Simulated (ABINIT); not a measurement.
# Quasiparticle gap of AgBr (F-43m) in ABINIT, part 3 of 3

How does a plane-wave GW calculation on AgBr (F-43m) run from the first input to the gap?

ABINIT 10.8.3; LDA and many-body steps on it, plane waves. Known limits of the many-body steps: not at the basis limit; d shell near the gap, gap tends to lie low; no spin-orbit coupling; coarse k mesh.

So far. Step 4 (Empty states on the mesh, 4×4×4 mesh, 75 bands): On this mesh the gap is 0.786 eV. Step 5 (Screening, 4×4×4 mesh, 69 bands, screening to 106.1 eV): Local fields lower ε∞ by 5 %.

### 6. Self-energy, 4×4×4 mesh, 69 bands, screening to 106.1 eV

The self-energy is evaluated for the states that the input lists, and the levels follow from it, in one-shot runs by the linearised quasiparticle equation.

This step: G0W0 on LDA, plane waves, norm-conserving pseudopotentials.

run.abi reads:

```
acell 3*1.0 Angstrom
rprim 
  -0.000000000000 3.119896340000 3.119896340000
  3.119896340000 -0.000000000000 3.119896340000
  3.119896340000 3.119896340000 -0.000000000000
ntypat 2
znucl 47 35
natom 2
typat 1 2
xred 
  0.000000000000 0.000000000000 0.000000000000
  0.750000000000 0.750000000000 0.750000000000
pp_dirpath "pseudos"
pseudos "Ag.upf, Br.upf"
ecut 39
ngkpt 4 4 4
nshiftk 1
shiftk 0 0 0
kptopt 1
chksymbreak 0
istwfk *1
occopt 1
irdwfk 1
optdriver 4
nband 69
gwcalctyp 0
ecutsigx 39
symsigma 1
nkptgw 1
kptgw 
  0.0000000000 0.0000000000 0.0000000000
bdgw 
  11 17
ecuteps 3.9
irdscr 1
ppmodel 1
indata_prefix "in"
outdata_prefix "out"
tmpdata_prefix "tmp"
```

Command:

```console
$ OMP_NUM_THREADS=1 mpirun -n 8 abinit run.abi > log
```

Numbers of over 12 decimals in the logs are rounded to 6 here.

The program printed:

```text
.Version 10.8.3 of ABINIT. v10.8.2 released Aug 2026.

 Symmetries : space group F-4 3 m (#216); Bravais cF (face-center cubic)
[... echo of the input left out ...]
== DATASET  1 ==================================================================
-   mpi_nproc: 8, omp_nthreads: 1 (-1 if OMP is not activated)

--- !DatasetInfo
iteration_state: {dtset: 1, }
dimensions: {natom: 2, nkpt: 8, mband: 69, nsppol: 1, nspinor: 1, nspden: 1, mpw: 4801, }
cutoff_energies: {ecut:  39.0, pawecutdg:  -1.0, }
electrons: {nelect:   2.60000000E+01, charge:   0.00000000E+00, occopt:   1.00000000E+00, tsmear:   1.00000000E-02, }

 SIGMA: Calculation of the GW corrections

 Based on a program developped by R.W. Godby, V. Olevano, G. Onida, and L. Reining.
 Incorporated in ABINIT by V. Olevano, G.-M. Rignanese, and M. Torrent.
.Using double precision arithmetic ; gwpc =  8

[... cell and pseudopotentials left out ...]
--------------------------------------------------------------------------------

 ==== K-mesh for the wavefunctions ====
 Number of points in the irreducible wedge :     8
[... list of points left out ...]
 Together with 24 symmetry operations and time-reversal symmetry
 yields    64 points in the full Brillouin Zone.

 ==== Q-mesh for screening function ====
 Number of points in the irreducible wedge :     8
[... list of points left out ...]
 Together with 24 symmetry operations and time-reversal symmetry
 yields    64 points in the full Brillouin Zone.

 vcoul_init : cutoff-mode = AUXILIARY_FUNCTION
 q-points for optical limit:   1
     1)      0.000010    0.000020    0.000030
 setmesh: FFT mesh size selected  =    48x   48x   48
          total number of points  =       110592

 Number of electrons calculated from density =   26.0000; Expected =   26.0000
 average of density, n =  0.063435
 r_s =    1.5555
 omega_plasma =   24.2951 [eV]

 === KS Band Gaps ===
  >>>> For spin  1
   Minimum direct gap =   0.7856 [eV], located at k-point      :   0.0000  0.0000  0.0000
   Fundamental gap    =   0.7856 [eV], Top of valence bands at :   0.0000  0.0000  0.0000
                                       Bottom of conduction at :   0.0000  0.0000  0.0000
 SIGMA fundamental parameters:
 PLASMON POLE MODEL  1
 number of plane-waves for SigmaX                 4693
 number of plane-waves for SigmaC and W            169
 number of plane-waves for wavefunctions          4693
 number of bands                                    69
 number of independent spin polarizations            1
 number of spinorial components                      1
 number of k-points in IBZ                           8
 number of q-points in IBZ                           8
 number of symmetry operations                      24
 number of k-points in BZ                           64
 number of q-points in BZ                           64
 number of frequencies for dSigma/dE                 9
 frequency step for dSigma/dE [eV]                0.25
 number of omega for Sigma on real axis              0
 max omega for Sigma on real axis  [eV]           0.00
 zcut for avoiding poles [eV]                     0.10

 EPSILON^-1 parameters (SCR file):
 dimension of the eps^-1 matrix on file            169
 dimension of the eps^-1 matrix used               169
 number of plane-waves for wavefunctions          4693
 number of bands                                    69
 number of q-points in IBZ                           8
 number of frequencies                               2
 number of real frequencies                          1
 number of imag frequencies                          1

 matrix elements of self-energy operator (all in [eV])

 Perturbative Calculation

--- !SelfEnergy_ee
iteration_state: {dtset: 1, }
kpoint     : [   0.000,    0.000,    0.000, ]
spin       : 1
KS_gap     :    0.786
QP_gap     :    2.060
Delta_QP_KS:    1.274
data: !SigmaeeData |
     Band     E0 <VxcDFT>   SigX SigC(E0)      Z dSigC/dE  Sig(E)    E-E0       E
       11   2.144 -19.375 -23.809   3.734   0.782  -0.279 -19.922  -0.546   1.598
       12   2.144 -19.375 -23.809   3.734   0.782  -0.279 -19.922  -0.546   1.598
       13   2.144 -19.375 -23.809   3.734   0.782  -0.279 -19.922  -0.546   1.598
       14   2.929  -9.668  -5.372  -3.407   0.820  -0.220  -8.940   0.728   3.658
       15   9.212 -10.004  -4.965  -3.934   0.812  -0.232  -9.107   0.897  10.108
       16   9.212 -10.004  -4.965  -3.934   0.812  -0.232  -9.107   0.897  10.108
       17   9.212 -10.004  -4.965  -3.934   0.812  -0.232  -9.107   0.897  10.108

== END DATASET(S) ==============================================================
================================================================================

 -outvars: echo values of variables after computation  --------
           etotal      0.0000000000E+00
            nband          69
             nkpt           8
          spgroup         216
 [... the other variables as echoed above ...]

 Calculation completed.
```

Wall time 3.6 s (8 MPI ranks of Arm Neoverse V1, shared host); peak memory 1 GiB; 28 s of CPU time.

This step gave:

- G0W0 gap on the points computed: 2.060 eV
- starting gap on the mesh: 0.7856 eV
- k of the valence top: 0, 0, 0
- k of the conduction bottom: 0, 0, 0
- Z at the valence top: 0.782
- Z at the conduction bottom: 0.82
- least direct G0W0 gap on the computed points: 2.060 eV

The gap on the mesh goes from 0.79 eV to 2.06 eV, a correction of +1.27 eV.

Limits: finite bands, cutoff and mesh; d shell near the gap, gap tends to lie low; no spin-orbit coupling; coarse k mesh. v1 is the top filled band, c1 the lowest empty one. The levels before and after the correction (eV, zero at the valence-band top of each column):

```csv
,conduction bottom,valence top
Kohn-Sham,0.79,0.00
G0W0,2.06,0.00
```

```csv
,level,energy (eV)
Kohn-Sham,Γ v3-v1,0.000
Kohn-Sham,Γ c1,0.786
Kohn-Sham,Γ c2-c4,7.068
G0W0,Γ v3-v1,0.000
G0W0,Γ c1,2.060
G0W0,Γ c2-c4,8.510
```

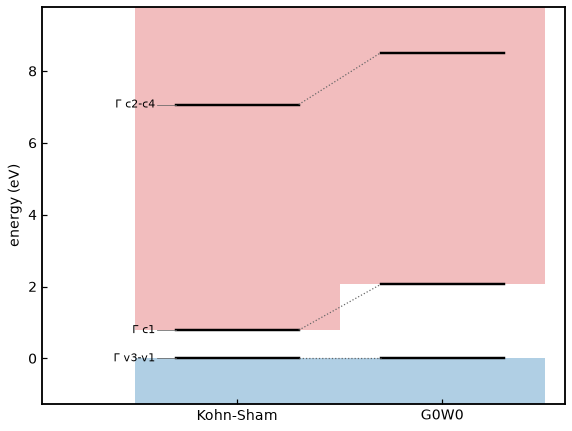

Levels before and after the correction. Shaded: valence and conduction bands.

### 7. Where the time went

Times are wall times on 8 MPI ranks of Arm Neoverse V1, shared host, good to a factor of about two.

```csv
step,time,share,memory (GiB)
ground state,9 s,19 %,0.64
bands along the symmetry lines,12 s,25 %,0.58
empty states on the mesh,12 s,24 %,0.57
screening,12 s,25 %,1.4
self-energy,3.6 s,8 %,1.0
```

### 8. Summary of results

```json
{"LDA gap": "0.79 eV, direct", "G0W0 gap on the mesh": "2.06 eV", "GW settings": "4×4×4 mesh, 69 bands, screening to 106.1 eV, Godby-Needs plasmon pole", "known limits": "not at the basis limit; d shell near the gap, gap tends to lie low; no spin-orbit coupling; coarse k mesh"}
```

What this shows: G0W0 moves the gap on the mesh from 0.79 eV to 2.06 eV (+1.27 eV), with Z of 0.78 and 0.82 at the edges. Local fields lower the RPA ε∞ on this mesh from 11.32 to 10.80. Only 1 of the mesh's irreducible points was corrected, so a valley elsewhere could overtake. Bands and cutoff are finite, so the gap is not at the basis limit. The miss can reach some tenths of an eV and take either sign; the mesh is an error of its own. In the G0W0 run levels were corrected at 1 k point alone, so a gap called «on the mesh» is the least over those, and an edge elsewhere would be missed. The 4×4×4 mesh is coarse for this cell, which bears on the long-range parts of exchange and screening. A d shell, filled or nearly so, lies near the gap. One-shot GW converges very slowly in bands there, not always from below, and on a semilocal start the gap tends to come out low; starts rich in exact exchange can overshoot instead. The many-body steps are scalar-relativistic: spin-orbit coupling is not in them.

[Paths, hosts, dates, memory and timing lines, banners, echoed tables and standing remarks are left out of the program output.]

[Logs are printed without paths, hosts, clocks, repeated set-up lines and the standing remarks that a program may print on its own settings, such as how far it seeks lower states.]

[Runs of the session that timed out or met a known fault of the program may be left out.]

[Hosts, paths, dates, database ids (printed as entryN), source tags and the programs' standing remarks are cut or masked in the printed files.]

[G0W0 gaps are taken among the corrected bands and points alone; a level outside them can change the order at an edge.]

[Where the unnamed code stands beside ABINIT at settings called matched, ABINIT's density can come from a denser mesh and the files from another edition; pairs whose starting gaps differed by over 0.03 eV were left out, so agreement reads better than it is.]
